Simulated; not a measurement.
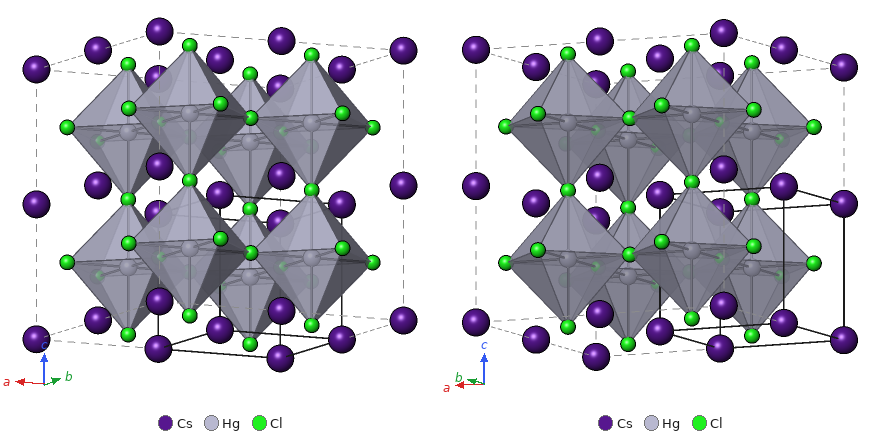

Polyhedra are drawn about Hg (bonds: Cl–Hg below 3.1 Å); other atoms are plain spheres. Two views of the same piece.

System CsHgCl₃ (space group Pm-3m, No. 221); source of the atomic positions: a calculation's input that goes back to an entry of the Crystallography Open Database (an earlier step may have relaxed or displaced it).

### What figure surrounds each Hg atom, and what does it share with the other drawn polyhedra?

Hg: HgCl6 octahedron, sharing corners with six neighbours.

### How do these polyhedra hang together as a whole?

They form a three-dimensional framework of corner-sharing octahedra.

### How far apart are the centres of linked polyhedra?

Centre to centre across a shared corner: 5.44 Å.

Cost: the PBEsol single point behind this (5 atoms in its input) took 18 s (wall time) on one thread (processor not recorded). The program was a development build.
